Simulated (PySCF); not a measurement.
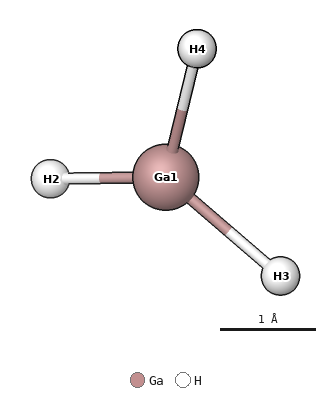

Fig. 1: The structure as given in the input (ball-and-stick view, seen at a tilt; atoms are numbered from 1 in the order of the input). Sticks mark near contacts.

**Geometry relaxation of GaH3 (part 1 of 3)**

GaH3, SMILES [GaH3], computed with mPWPW91/cc-pV(D+d)Z, RKS (PySCF 2.14.0).

The atoms were displaced at random from an optimised geometry. Figures and captions count atoms from 1; the log counts them from 0 in places.

### Output
```
PySCF version 2.14.0

[INPUT] num. atoms = 4
[INPUT] num. electrons = 34
[INPUT] charge = 0
[INPUT] spin (= nelec alpha-beta = 2S) = 0
[INPUT] symmetry False subgroup None
[INPUT] Mole.unit = angstrom
[INPUT] Symbol           X                Y                Z      unit          X                Y                Z       unit  Magmom
[INPUT]  1 Ga     0.173297000000  -0.041668000000  -0.026767000000 AA    0.327483868209  -0.078741108158  -0.050582299176 Bohr   0.0
[INPUT]  2 H      1.305200000000   0.385881000000   0.883254000000 AA    2.466470537782   0.729209406673   1.669108158427 Bohr   0.0
[INPUT]  3 H     -0.512848000000  -1.482394000000   0.010540000000 AA   -0.969142263531  -2.801318668699   0.019917713353 Bohr   0.0
[INPUT]  4 H     -0.686133000000   1.108505000000  -0.852821000000 AA   -1.296603455026   2.094770857711  -1.611598123278 Bohr   0.0

nuclear repulsion = 31.594884264625
number of shells = 9
number of NR pGTOs = 98
number of NR cGTOs = 42
basis = cc-pv(d+d)z
ecp = {}
Create scanner for <class 'pyscf.df.grad.rks.Gradients'>
Create scanner for <class 'pyscf.df.df_jk.DFRKS'>

#|     Arguments passed to driver run_optimizer():      |#
convergence_set           GAU_TIGHT
customengine              <pyscf.geomopt.geometric_solver.PySCFEngine object>
maxiter                   100
----------------------------------------------------------
Custom engine selected.
Bonds will be generated from interatomic distances less than 1.20 times sum of covalent radii
12 internal coordinates being used (instead of 12 Cartesians)
Internal coordinate system (atoms numbered from 1):
Distance 1-2
Distance 1-3
Distance 1-4
Angle 2-1-4
Angle 3-1-4
Out-of-Plane 1-2-3-4
Translation-X 1-4
Translation-Y 1-4
Translation-Z 1-4
Rotation-A 1-4
Rotation-B 1-4
Rotation-C 1-4
<class 'geometric.internal.Distance'> : 3
<class 'geometric.internal.Angle'> : 2
<class 'geometric.internal.OutOfPlane'> : 1
<class 'geometric.internal.TranslationX'> : 1
<class 'geometric.internal.TranslationY'> : 1
<class 'geometric.internal.TranslationZ'> : 1
<class 'geometric.internal.RotationA'> : 1
<class 'geometric.internal.RotationB'> : 1
<class 'geometric.internal.RotationC'> : 1
> ===== Optimization Info: ====
> Job type: Energy minimization
> Maximum number of optimization cycles: 100
> Initial / maximum trust radius (Angstrom): 0.100 / 0.300
> Convergence Criteria:
> Will converge when all 5 criteria are reached:
>  |Delta-E| < 1.00e-06
>  RMS-Grad  < 1.00e-05
>  Max-Grad  < 1.50e-05
>  RMS-Disp  < 4.00e-05
>  Max-Disp  < 6.00e-05
> === End Optimization Info ===

Geometry optimization cycle 1
Cartesian coordinates (Angstrom)
 Atom        New coordinates             dX        dY        dZ
  Ga   0.173297  -0.041668  -0.026767    0.000000  0.000000  0.000000
   H   1.305200   0.385881   0.883254   -0.000000  0.000000  0.000000
   H  -0.512848  -1.482394   0.010540    0.000000  0.000000  0.000000
   H  -0.686133   1.108505  -0.852821    0.000000  0.000000  0.000000

WARN: Mole.unit (angstrom) is changed to Bohr

New geometry
   1 Ga     0.173297000000  -0.041668000000  -0.026767000000 AA    0.327483868209  -0.078741108158  -0.050582299176 Bohr
   2 H      1.305200000000   0.385881000000   0.883254000000 AA    2.466470537782   0.729209406673   1.669108158427 Bohr
   3 H     -0.512848000000  -1.482394000000   0.010540000000 AA   -0.969142263531  -2.801318668699   0.019917713353 Bohr
   4 H     -0.686133000000   1.108505000000  -0.852821000000 AA   -1.296603455026   2.094770857711  -1.611598123278 Bohr

******** <class 'pyscf.scf.hf.DFRKS_Scanner'> ********
method = DFRKS_Scanner
initial guess = minao
damping factor = 0
level_shift factor = 0
DIIS = <class 'pyscf.scf.diis.CDIIS'>
diis_start_cycle = 1
diis_space = 8
diis_damp = 0
SCF conv_tol = 1e-09
SCF conv_tol_grad = None
SCF max_cycles = 50
direct_scf = False
XC library pyscf.dft.libxc version 7.0.0
    S. Lehtola, C. Steigemann, M. J.T. Oliveira, and M. A.L. Marques.,  SoftwareX 7, 1–5 (2018)
XC functionals = mpw91,pw91
    J. P. Perdew. In P. Ziesche and H. Eschrig, editors, Proceedings of the 75. WE-Heraeus-Seminar and 21st Annual International Symposium on Electronic Structure of Solids, 11. Berlin, 1991. Akademie Verlag.
    J. P. Perdew, J. A. Chevary, S. H. Vosko, K. A. Jackson, M. R. Pederson, D. J. Singh, and C. Fiolhais.,  Phys. Rev. B 46, 6671 (1992)
    J. P. Perdew, J. A. Chevary, S. H. Vosko, K. A. Jackson, M. R. Pederson, D. J. Singh, and C. Fiolhais.,  Phys. Rev. B 48, 4978 (1993)
radial grids:
    Treutler-Ahlrichs [JCP 102, 346 (1995); DOI:10.1063/1.469408] (M4) radial grids

becke partition: Becke, JCP 88, 2547 (1988); DOI:10.1063/1.454033
pruning grids: <function nwchem_prune>
grids dens level: 3
symmetrized grids: False
atomic radii adjust function: <function treutler_atomic_radii_adjust>
small_rho_cutoff = 0
Set gradient conv threshold to 3.16228e-05
Initial guess from minao.
tot grids = 50328
ETB for Ga: l = 0, exps = 0.14179 * 2^n , n = 0..19
ETB for Ga: l = 1, exps = 0.132352951459346 * 2^n , n = 0..17
ETB for Ga: l = 2, exps = 0.123544 * 2^n , n = 0..15
ETB for Ga: l = 3, exps = 0.21575768630572587 * 2^n , n = 0..12
ETB for Ga: l = 4, exps = 0.3768 * 2^n , n = 0..8
ETB for H: l = 0, exps = 0.244 * 2^n , n = 0..6
ETB for H: l = 1, exps = 0.5956307581043813 * 2^n , n = 0..3
ETB for H: l = 2, exps = 1.454 * 2^n , n = 0..0

WARN: Even tempered Gaussians are generated as DF auxbasis for  Ga H

init E= -1926.16681899659
  HOMO = -0.29925720377008  LUMO = -0.106040476764141  gap/eV = 5.25769
cycle= 1 E= -1926.77141480668  delta_E= -0.605  |g|= 0.262  |ddm|= 3.72
  HOMO = -0.251251337121273  LUMO = -0.111932972217359  gap/eV = 3.79105
cycle= 2 E= -1926.77599383187  delta_E= -0.00458  |g|= 0.216  |ddm|= 1.32
  HOMO = -0.254346836793769  LUMO = -0.0950171180908164  gap/eV = 4.33558
cycle= 3 E= -1926.78991491406  delta_E= -0.0139  |g|= 0.0173  |ddm|= 0.837
  HOMO = -0.258665018388928  LUMO = -0.0995543494584865  gap/eV = 4.32962
cycle= 4 E= -1926.79004983303  delta_E= -0.000135  |g|= 0.00214  |ddm|= 0.11
  HOMO = -0.259152852232662  LUMO = -0.0996316035774136  gap/eV = 4.34079
cycle= 5 E= -1926.79005210745  delta_E= -2.27e-06  |g|= 0.000761  |ddm|= 0.0104
  HOMO = -0.258937594256206  LUMO = -0.0995857113896543  gap/eV = 4.33619
cycle= 6 E= -1926.79005245171  delta_E= -3.44e-07  |g|= 5.41e-05  |ddm|= 0.0028
  HOMO = -0.25893966263682  LUMO = -0.0995790505034571  gap/eV = 4.33642
cycle= 7 E= -1926.79005245324  delta_E= -1.53e-09  |g|= 6.1e-06  |ddm|= 0.000285
  HOMO = -0.258939443768133  LUMO = -0.0995789340505149  gap/eV = 4.33642
cycle= 8 E= -1926.79005245326  delta_E= -1.8e-11  |g|= 2.52e-06  |ddm|= 3.01e-05
  HOMO = -0.258939309344521  LUMO = -0.0995790047142122  gap/eV = 4.33641
Extra cycle  E= -1926.79005245326  delta_E= -2.96e-12  |g|= 2.31e-06  |ddm|= 1.74e-05
converged SCF energy = -1926.79005245326

******** <class 'pyscf.grad.rhf.Gradients_Scanner'> for <class 'pyscf.scf.hf.DFRKS_Scanner'> ********
unit = Eh/Bohr
grid_response = False
--------------- DFRKS_Scanner gradients ---------------
         x                y                z
0 Ga     0.0336553692    -0.0058340386     0.0116156406
1 H    -0.0167885786    -0.0031933222    -0.0083338239
2 H    -0.0057557163    -0.0016809482     0.0017303434
3 H    -0.0111132073     0.0107162040    -0.0050130745
----------------------------------------------
cycle 1: E = -1926.79005245  dE = -1926.79  norm(grad) = 0.0443347
Step    0 : Gradient = 2.217e-02/3.608e-02 (rms/max) Energy = -1926.7900524533
Hessian Eigenvalues: 4.50000e-02 5.00000e-02 5.00000e-02 ... 1.60000e-01 1.60000e-01 1.62623e-01

Geometry optimization cycle 2
Cartesian coordinates (Angstrom)
 Atom        New coordinates             dX        dY        dZ
  Ga   0.052159  -0.000826   0.073812   -0.121138  0.040842  0.100579
   H   1.359305   0.383650   0.852521    0.054105 -0.002231 -0.030733
   H  -0.485959  -1.483261  -0.036850    0.026889 -0.000867 -0.047390
   H  -0.645917   1.070493  -0.875245    0.040216 -0.038012 -0.022424
New geometry
   1 Ga     0.052159482207  -0.000826333425   0.073812024972 AA    0.098567136170  -0.001561543862   0.139484511897 Bohr
   2 H      1.359305379087   0.383650111982   0.852520541042 AA    2.568714886122   0.724993639305   1.611030338135 Bohr
   3 H     -0.485959127909  -1.483260509247  -0.036850114396 AA   -0.918329659480  -2.802956133859  -0.069636623868 Bohr
   4 H     -0.645917392387   1.070492976652  -0.875245442505 AA   -1.220606970705   2.022938544142  -1.653974178108 Bohr

******** <class 'pyscf.scf.hf.DFRKS_Scanner'> ********
method = DFRKS_Scanner
initial guess = minao
damping factor = 0
level_shift factor = 0
DIIS = <class 'pyscf.scf.diis.CDIIS'>
diis_start_cycle = 1
diis_space = 8
diis_damp = 0
SCF conv_tol = 1e-09
SCF conv_tol_grad = None
SCF max_cycles = 50
direct_scf = False
XC library pyscf.dft.libxc version 7.0.0
    S. Lehtola, C. Steigemann, M. J.T. Oliveira, and M. A.L. Marques.,  SoftwareX 7, 1–5 (2018)
XC functionals = mpw91,pw91
    J. P. Perdew. In P. Ziesche and H. Eschrig, editors, Proceedings of the 75. WE-Heraeus-Seminar and 21st Annual International Symposium on Electronic Structure of Solids, 11. Berlin, 1991. Akademie Verlag.
    J. P. Perdew, J. A. Chevary, S. H. Vosko, K. A. Jackson, M. R. Pederson, D. J. Singh, and C. Fiolhais.,  Phys. Rev. B 46, 6671 (1992)
    J. P. Perdew, J. A. Chevary, S. H. Vosko, K. A. Jackson, M. R. Pederson, D. J. Singh, and C. Fiolhais.,  Phys. Rev. B 48, 4978 (1993)
radial grids:
    Treutler-Ahlrichs [JCP 102, 346 (1995); DOI:10.1063/1.469408] (M4) radial grids

becke partition: Becke, JCP 88, 2547 (1988); DOI:10.1063/1.454033
pruning grids: <function nwchem_prune>
grids dens level: 3
symmetrized grids: False
atomic radii adjust function: <function treutler_atomic_radii_adjust>
small_rho_cutoff = 0
Set gradient conv threshold to 3.16228e-05
tot grids = 50328
ETB for Ga: l = 0, exps = 0.14179 * 2^n , n = 0..19
ETB for Ga: l = 1, exps = 0.132352951459346 * 2^n , n = 0..17
ETB for Ga: l = 2, exps = 0.123544 * 2^n , n = 0..15
ETB for Ga: l = 3, exps = 0.21575768630572587 * 2^n , n = 0..12
ETB for Ga: l = 4, exps = 0.3768 * 2^n , n = 0..8
ETB for H: l = 0, exps = 0.244 * 2^n , n = 0..6
ETB for H: l = 1, exps = 0.5956307581043813 * 2^n , n = 0..3
ETB for H: l = 2, exps = 1.454 * 2^n , n = 0..0

WARN: Even tempered Gaussians are generated as DF auxbasis for  Ga H

init E= -1926.79653821935
  HOMO = -0.258051468055177  LUMO = -0.0955568867806782  gap/eV = 4.42170
cycle= 1 E= -1926.79279907782  delta_E= 0.00374  |g|= 0.0243  |ddm|= 0.221
  HOMO = -0.267864768577902  LUMO = -0.0980131798492554  gap/eV = 4.62190
cycle= 2 E= -1926.79282991596  delta_E= -3.08e-05  |g|= 0.0232  |ddm|= 0.16
  HOMO = -0.264129857101473  LUMO = -0.0978036108789482  gap/eV = 4.52597
cycle= 3 E= -1926.79314750553  delta_E= -0.000318  |g|= 0.000502  |ddm|= 0.0794
  HOMO = -0.264074751097144  LUMO = -0.097732168032566  gap/eV = 4.52641
cycle= 4 E= -1926.79314762863  delta_E= -1.23e-07  |g|= 0.00015  |ddm|= 0.00295
  HOMO = -0.264077415913405  LUMO = -0.0977445219367523  gap/eV = 4.52615
cycle= 5 E= -1926.79314763973  delta_E= -1.11e-08  |g|= 4.23e-05  |ddm|= 0.000709
  HOMO = -0.26407736647735  LUMO = -0.0977431091164462  gap/eV = 4.52619
cycle= 6 E= -1926.79314764059  delta_E= -8.55e-10  |g|= 3.84e-06  |ddm|= 0.00015
  HOMO = -0.264077812437214  LUMO = -0.0977436453542491  gap/eV = 4.52618
Extra cycle  E= -1926.79314764058  delta_E= 2.73e-12  |g|= 3.49e-06  |ddm|= 2.99e-05
converged SCF energy = -1926.79314764058

******** <class 'pyscf.grad.rhf.Gradients_Scanner'> for <class 'pyscf.scf.hf.DFRKS_Scanner'> ********
unit = Eh/Bohr
grid_response = False
--------------- DFRKS_Scanner gradients ---------------
         x                y                z
0 Ga     0.0000868656     0.0001669710     0.0116558702
1 H    -0.0001460754    -0.0001291174    -0.0038144300
2 H     0.0000582740     0.0000284212    -0.0038503690
3 H     0.0000048718    -0.0000671736    -0.0039940466
----------------------------------------------
cycle 2: E = -1926.79314764  dE = -0.00309519  norm(grad) = 0.0134636
Step    1 : Displace = 9.601e-02/1.627e-01 (rms/max) Trust = 1.000e-01 (=) Grad = 6.732e-03/1.166e-02 (rms/max) E (change) = -1926.7931476406 (-3.095e-03) Quality = 0.607
Hessian Eigenvalues: 5.00000e-02 5.00000e-02 5.00000e-02 ... 1.46039e-01 1.60005e-01 1.68598e-01

Geometry optimization cycle 3
Cartesian coordinates (Angstrom)
 Atom        New coordinates             dX        dY        dZ
  Ga   0.082612  -0.010369   0.003128    0.030453 -0.009543 -0.070684
   H   1.344515   0.381871   0.878250   -0.014791 -0.001779  0.025730
   H  -0.491135  -1.479256  -0.009696   -0.005176  0.004005  0.027154
   H  -0.656513   1.077775  -0.857343   -0.010595  0.007282  0.017903
New geometry
   1 Ga     0.082612218949  -0.010369307132   0.003127983567 AA    0.156114468356  -0.019595150582   0.005911032264 Bohr
   2 H      1.344514780447   0.381871398469   0.878250374495 AA    2.540764705475   0.721632357912   1.659652676593 Bohr
   3 H     -0.491134725744  -1.479255830561  -0.009696226301 AA   -0.928110121919  -2.795388387926  -0.018323212151 Bohr
   4 H     -0.656512728021   1.077775411107  -0.857342610694 AA   -1.240629253250   2.036700350783  -1.620142729131 Bohr

******** <class 'pyscf.scf.hf.DFRKS_Scanner'> ********
method = DFRKS_Scanner
initial guess = minao
damping factor = 0
level_shift factor = 0
DIIS = <class 'pyscf.scf.diis.CDIIS'>
diis_start_cycle = 1
diis_space = 8
diis_damp = 0
SCF conv_tol = 1e-09
SCF conv_tol_grad = None
SCF max_cycles = 50
direct_scf = False
XC library pyscf.dft.libxc version 7.0.0
    S. Lehtola, C. Steigemann, M. J.T. Oliveira, and M. A.L. Marques.,  SoftwareX 7, 1–5 (2018)
XC functionals = mpw91,pw91
    J. P. Perdew. In P. Ziesche and H. Eschrig, editors, Proceedings of the 75. WE-Heraeus-Seminar and 21st Annual International Symposium on Electronic Structure of Solids, 11. Berlin, 1991. Akademie Verlag.
    J. P. Perdew, J. A. Chevary, S. H. Vosko, K. A. Jackson, M. R. Pederson, D. J. Singh, and C. Fiolhais.,  Phys. Rev. B 46, 6671 (1992)
    J. P. Perdew, J. A. Chevary, S. H. Vosko, K. A. Jackson, M. R. Pederson, D. J. Singh, and C. Fiolhais.,  Phys. Rev. B 48, 4978 (1993)
radial grids:
    Treutler-Ahlrichs [JCP 102, 346 (1995); DOI:10.1063/1.469408] (M4) radial grids

becke partition: Becke, JCP 88, 2547 (1988); DOI:10.1063/1.454033
pruning grids: <function nwchem_prune>
grids dens level: 3
symmetrized grids: False
atomic radii adjust function: <function treutler_atomic_radii_adjust>
small_rho_cutoff = 0
Set gradient conv threshold to 3.16228e-05
tot grids = 50328
ETB for Ga: l = 0, exps = 0.14179 * 2^n , n = 0..19
ETB for Ga: l = 1, exps = 0.132352951459346 * 2^n , n = 0..17
ETB for Ga: l = 2, exps = 0.123544 * 2^n , n = 0..15
ETB for Ga: l = 3, exps = 0.21575768630572587 * 2^n , n = 0..12
ETB for Ga: l = 4, exps = 0.3768 * 2^n , n = 0..8
ETB for H: l = 0, exps = 0.244 * 2^n , n = 0..6
ETB for H: l = 1, exps = 0.5956307581043813 * 2^n , n = 0..3
ETB for H: l = 2, exps = 1.454 * 2^n , n = 0..0

WARN: Even tempered Gaussians are generated as DF auxbasis for  Ga H

init E= -1926.7960857898
  HOMO = -0.264258433818511  LUMO = -0.094652933652265  gap/eV = 4.61520
cycle= 1 E= -1926.79401648014  delta_E= 0.00207  |g|= 0.00906  |ddm|= 0.0946
  HOMO = -0.268665326377217  LUMO = -0.0963191922968292  gap/eV = 4.68978
cycle= 2 E= -1926.79402125108  delta_E= -4.77e-06  |g|= 0.00861  |ddm|= 0.0619
  HOMO = -0.267257347348358  LUMO = -0.0961202810466513  gap/eV = 4.65688
cycle= 3 E= -1926.79406466278  delta_E= -4.34e-05  |g|= 0.000171  |ddm|= 0.0299
  HOMO = -0.26720485467275  LUMO = -0.0960876079549431  gap/eV = 4.65634
cycle= 4 E= -1926.79406467425  delta_E= -1.15e-08  |g|= 6.94e-05  |ddm|= 0.00092
  HOMO = -0.267206233506454  LUMO = -0.0960876736964589  gap/eV = 4.65637
cycle= 5 E= -1926.7940646766  delta_E= -2.36e-09  |g|= 1.11e-05  |ddm|= 0.000277
  HOMO = -0.267209048010719  LUMO = -0.0960896867726821  gap/eV = 4.65639
cycle= 6 E= -1926.79406467667  delta_E= -6.34e-11  |g|= 1.95e-06  |ddm|= 5.95e-05
  HOMO = -0.267208806058725  LUMO = -0.0960894635636611  gap/eV = 4.65639
Extra cycle  E= -1926.79406467667  delta_E= 2.27e-13  |g|= 1.73e-06  |ddm|= 1.27e-05
converged SCF energy = -1926.79406467667

******** <class 'pyscf.grad.rhf.Gradients_Scanner'> for <class 'pyscf.scf.hf.DFRKS_Scanner'> ********
unit = Eh/Bohr
grid_response = False
--------------- DFRKS_Scanner gradients ---------------
         x                y                z
0 Ga    -0.0004530886     0.0000127849    -0.0018491367
1 H     0.0011434038     0.0009867306     0.0011171690
2 H    -0.0009718729     0.0012058008    -0.0005919296
3 H     0.0002808305    -0.0022058026     0.0013228042
----------------------------------------------
cycle 3: E = -1926.79406468  dE = -0.000917036  norm(grad) = 0.00407394
Step    2 : Displace = 4.513e-02/7.761e-02 (rms/max) Trust = 1.000e-01 (=) Grad = 2.037e-03/2.587e-03 (rms/max) E (change) = -1926.7940646767 (-9.170e-04) Quality = 0.927
Hessian Eigenvalues: 5.00000e-02 5.00000e-02 5.00000e-02 ... 1.43012e-01 1.59987e-01 1.63667e-01
```

Time and hardware: the PySCF run behind this (4 atoms in its input) needed 41 s of wall time on one thread of Intel Xeon at 2.5 GHz (Skylake/Cascade Lake). The host was shared, so the time is rough.
